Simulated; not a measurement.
# The crystal structure of GeH₄

GeH₄ in the orthorhombic space group P2₁2₁2₁, a = 5.000 Å, b = 8.144 Å and c = 9.004 Å. This is the relaxed structure, by PBE.

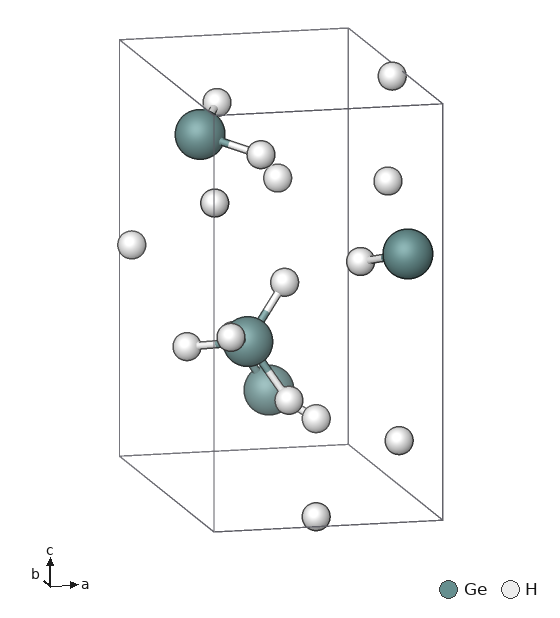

The frame is the conventional cell.

Each Ge has four H neighbours, 1.54 Å away, at the corners of a regular tetrahedron. Each H has one Ge neighbour, 1.54 Å away. The bonds drawn end within small groups of atoms, which aren't bound to one another.

With 4 formula units in a cell of 366.6 Å³ the density is 1.39 g/cm³. The run says nothing on whether this crystal structure is the stable one.

The run (cell relaxation, PBE, GeH4, 20 atoms, k-mesh 6×4×3, cutoff 420 eV) took 1.7 min on 1 thread of Intel Xeon 6975P-C (Granite Rapids), shared host.
